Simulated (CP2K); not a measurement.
# C2H3N (isocyanomethane) at B3LYP/6-31G(d) (spherical functions)

What is the energy change on altering one bond length of C2H3N (isocyanomethane) at B3LYP/6-31G* (spherical functions)? 

The calculation is run with CP2K 2026.2.

3 further runs of the same task are left out: 3 that didn't finish.

**The experiment to reproduce.**

NIST CCCBDB quotes, for the gas: dipole moment 3.85 D.

The results are compared with them further down.

## (1) The molecule

The species is C2H3N (6 atoms), meant as a singlet with charge 0. SMILES: `[C-]#[N+]C`. The coordinates come from a PBE0-D4/def2-TZVP relaxation.

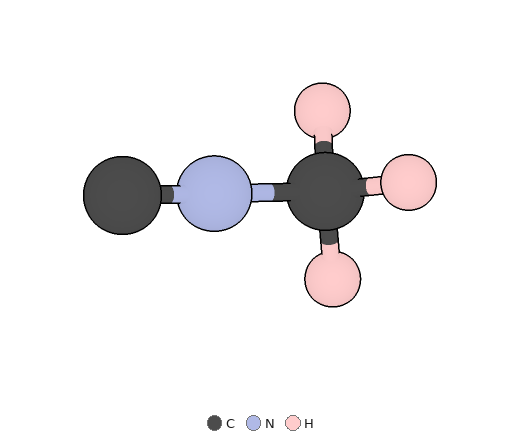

The structure, seen from a chosen angle (carbon dark grey, nitrogen light blue, hydrogen pink).

## (2) The energy at B3LYP/6-31G(d) (spherical functions)

Input file job.inp:

```
&global
  project_name job
  run_type ENERGY
  print_level MEDIUM
&end global

&force_eval
  method Quickstep
  &dft
    basis_set_file_name ./6_31gs.basis
    potential_file_name POTENTIAL
    # Quickstep
    &qs
      method GAPW
      eps_default 1.0E-10
    &end qs
    # plane-wave cutoff in Ry
    &mgrid
      cutoff 280
      rel_cutoff 50
      ngrids 4
    &end mgrid
    # isolated system
    &poisson
      periodic NONE
      poisson_solver MULTIPOLE
    &end poisson
    &scf
      scf_guess ATOMIC
      eps_scf 1.0E-07
      max_scf 150
      added_mos 10
      &diagonalization
        algorithm STANDARD
      &end diagonalization
      &mixing
        method DIRECT_P_MIXING
        alpha 0.4
      &end mixing
    &end scf
    &xc
      &xc_functional
        &hyb_gga_xc_b3lyp
        &end hyb_gga_xc_b3lyp
      &end xc_functional
      # exact exchange
      &hf
        fraction 0.2
        &screening
          eps_schwarz 1.0E-10
        &end screening
        &memory
          max_memory 1050
        &end memory
      &end hf
    &end xc
    # extra output
    &print
      &moments
        periodic F
        reference COM
        max_moment 1
      &end moments
      &mo ON
        energies T
        occupation_numbers T
        ndigits 6
        &each
          qs_scf 0
        &end each
        add_last NUMERIC
      &end mo
      &lowdin ON
      &end lowdin
      &hirshfeld OFF
      &end hirshfeld
      &mo_molden ON
        ndigits 8
      &end mo_molden
    &end print
  &end dft
  &subsys
    # vacuum box
    &cell
      abc 8.9 9.9 8.8
      periodic NONE
    &end cell
    &coord
      UNIT bohr
      C      1.5107227    -3.2563761     1.6705935
      N      0.6712496    -1.4471523     0.7423978
      C     -0.3449128     0.7433994    -0.3813845
      H     -2.1368645     0.2952697    -1.2964088
      H      0.9653666     1.4799390    -1.7920273
      H     -0.6655804     2.1849202     1.0568104
    &end coord
    &topology
      &center_coordinates
      &end center_coordinates
    &end topology
    &kind C
      basis_set 6-31Gs
      potential ALL
      lebedev_grid 194
      radial_grid 100
    &end kind
    &kind N
      basis_set 6-31Gs
      potential ALL
      lebedev_grid 194
      radial_grid 100
    &end kind
    &kind H
      basis_set 6-31Gs
      potential ALL
      lebedev_grid 194
      radial_grid 100
    &end kind
  &end subsys
&end force_eval
```

Launch:

```bash
OMP_NUM_THREADS=1 cp2k.psmp job.inp > job.out
```

Log:

```text
CP2K| version string:                                       CP2K version 2026.2
[...]
 GLOBAL| Method name                                                        CP2K
[...]
 GLOBAL| Run type                                                         ENERGY
[...]
 DFT| Spin restricted Kohn-Sham (RKS) calculation                            RKS
 DFT| Multiplicity                                                             1
[...]
 DFT| Charge                                                                   0
[...]
 FUNCTIONAL| HYB_GGA_XC_B3LYP:
[...]
 QS| Method:                                                                GAPW
[...]
 QS| Density cutoff [a.u.]:                                                140.0
[...]
 QS| Relative density cutoff [a.u.]:                                        25.0
[...]
                             - Atoms:                                          6
[...]
                             - Spherical basis functions:                     48
[...]
 Number of electrons:                                                         22
[...]
     1 P_Mix/Diag. 0.40E+00    1.9     0.44603587      -133.2065693671 -1.33E+02
[...]
    15 DIIS/Diag.  0.31E-07    0.9     0.00000001      -132.7122914016 -9.09E-13
  *** SCF run converged in    15 steps ***
[...]
  Overlap energy of the core charge distribution:               0.00002561218697
  Self energy of the core charge distribution:               -110.25649185789518
  Core Hamiltonian energy:                                    -20.56621221091412
  Hartree energy:                                              41.97188834909173
  Exchange-correlation energy:                                 -6.02494849001543
  Hartree-Fock Exchange energy:                                -3.59882059576702
[...]
                     Mulliken Population Analysis
 #  Atom  Element  Kind  Atomic population                           Net charge
       1     C        1          6.090351                             -0.090351
       2     N        2          7.157188                             -0.157188
       3     C        1          6.337768                             -0.337768
       4     H        3          0.805031                              0.194969
       5     H        3          0.805075                              0.194925
       6     H        3          0.804587                              0.195413
 # Total charge                             22.000000                 -0.000000
[...]
  Dipole moment [Debye]
    X= -0.1396435E+01 Y=  0.3006085E+01 Z= -0.1544982E+01  Total=      3.6569862
 ENERGY| Total FORCE_EVAL ( QS ) energy [hartree]           -132.712291401598492
[...]
```

Wall time 16 s (1 thread of Arm Neoverse V1, shared host); peak memory 0.45 GiB.

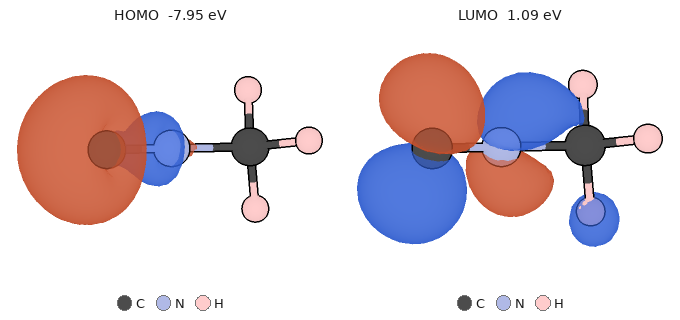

Frontier orbitals of this run, surfaces at ±0.2 Å^-3/2.

## (3) The distorted shape

Input file qs.inp:

```
&force_eval
  method QUICKSTEP
  &dft
    basis_set_file_name ./6_31gs.basis
    potential_file_name POTENTIAL
    &qs
      method GAPW
      eps_default 1.0E-10
    &end
    &mgrid
      cutoff 280
      rel_cutoff 50
      ngrids 4
    &end
    &poisson
      periodic NONE
      poisson_solver MULTIPOLE
    &end
    &scf
      scf_guess ATOMIC
      eps_scf 1.0E-07
      max_scf 80
      added_mos 3
      &diagonalization
        algorithm STANDARD
      &end
      &mixing
        method DIRECT_P_MIXING
        alpha 0.4
      &end
    &end
    &xc
      &xc_functional
        &hyb_gga_xc_b3lyp
        &end
      &end
      &hf
        fraction 0.2
        &screening
          eps_schwarz 1.0E-10
        &end
        &memory
          max_memory 1050
        &end
      &end
    &end
    &print
      &moments
        periodic F
        reference COM
        max_moment 1
      &end
      &mo ON
        energies T
        occupation_numbers T
        ndigits 6
        &each
          qs_scf 0
        &end
        add_last NUMERIC
      &end
      &lowdin ON
      &end
      &hirshfeld OFF
      &end
    &end
  &end
  &subsys
    &cell
      abc 9.2 9.9 8.8
      periodic NONE
    &end
    &coord
      UNIT bohr
      C      2.0483611    -3.1219239     1.9451272
      N      1.2088880    -1.3127001     1.0169315
      C      0.1927256     0.8778515    -0.1068508
      H     -2.1368645     0.2952697    -1.2964088
      H      1.5030050     1.6143911    -1.5174935
      H     -0.1279420     2.3193724     1.3313442
    &end
    &topology
      &center_coordinates
      &end
    &end
    &kind C
      basis_set 6-31Gs
      potential ALL
      lebedev_grid 194
      radial_grid 100
    &end
    &kind N
      basis_set 6-31Gs
      potential ALL
      lebedev_grid 194
      radial_grid 100
    &end
    &kind H
      basis_set 6-31Gs
      potential ALL
      lebedev_grid 194
      radial_grid 100
    &end
  &end
&end

&global
  project_name qs
  run_type ENERGY
  print_level MEDIUM
&end
```

Launch:

```bash
OMP_NUM_THREADS=1 cp2k.psmp -i qs.inp > qs.out 2>&1
```

Log:

```text
CP2K| version string:                                       CP2K version 2026.2
[...]
 GLOBAL| Method name                                                        CP2K
[...]
 GLOBAL| Run type                                                         ENERGY
[...]
 DFT| Spin restricted Kohn-Sham (RKS) calculation                            RKS
 DFT| Multiplicity                                                             1
[...]
 DFT| Charge                                                                   0
[...]
 FUNCTIONAL| HYB_GGA_XC_B3LYP:
[...]
 QS| Method:                                                                GAPW
[...]
 QS| Density cutoff [a.u.]:                                                140.0
[...]
 QS| Relative density cutoff [a.u.]:                                        25.0
[...]
                             - Atoms:                                          6
[...]
                             - Spherical basis functions:                     48
[...]
 Number of electrons:                                                         22
[...]
     1 P_Mix/Diag. 0.40E+00    1.9     0.43808988      -133.0838045323 -1.33E+02
[...]
    15 DIIS/Diag.  0.81E-07    1.0     0.00000001      -132.6761688064 -5.68E-14
  *** SCF run converged in    15 steps ***
[...]
  Overlap energy of the core charge distribution:               0.00002475306198
  Self energy of the core charge distribution:               -110.25649185789518
  Core Hamiltonian energy:                                    -20.80143978852570
  Hartree energy:                                              42.17533397958791
  Exchange-correlation energy:                                 -5.95454671817532
  Hartree-Fock Exchange energy:                                -3.57782428548799
[...]
                     Mulliken Population Analysis
 #  Atom  Element  Kind  Atomic population                           Net charge
       1     C        1          6.080256                             -0.080256
       2     N        2          7.140307                             -0.140307
       3     C        1          6.305251                             -0.305251
       4     H        3          0.878271                              0.121729
       5     H        3          0.798190                              0.201810
       6     H        3          0.797725                              0.202275
 # Total charge                             22.000000                  0.000000
[...]
  Dipole moment [Debye]
    X= -0.1175866E+01 Y=  0.2947941E+01 Z= -0.1404420E+01  Total=      3.4706502
 ENERGY| Total FORCE_EVAL ( QS ) energy [hartree]           -132.676168806448800
[...]
```

Run time: 17 s. Hardware: 1 thread of Arm Neoverse V1, shared host; peak memory 0.47 GiB.

## (4) Outcome

Level: B3LYP/6-31G* (spherical functions).

| quantity | value |
| --- | --- |
| first shape: total energy | -132.71229 Eh |
| first shape: dipole moment | 3.66 D |
| first shape: HOMO energy | -7.95 eV |
| first shape: LUMO energy | 1.09 eV |
| first shape: HOMO–LUMO gap | 9.03 eV |
| distorted shape: total energy | -132.67617 Eh |
| distorted shape: dipole moment | 3.47 D |
| distorted shape: HOMO energy | -8.05 eV |
| distorted shape: LUMO energy | -0.06 eV |
| distorted shape: HOMO–LUMO gap | 7.99 eV |
| energy change with the C3–H4 bond stretched from 1.091 to 1.418 Å | 0.983 eV |

**Reading.** With the C3–H4 bond stretched from 1.091 to 1.418 Å the energy rises by 0.98 eV (94.8 kJ/mol). The first shape isn't relaxed at this level, so the change isn't measured from a minimum. The measured dipole moment is 3.85 D (NIST CCCBDB); the computed value is 0.19 D (5 %) too low.
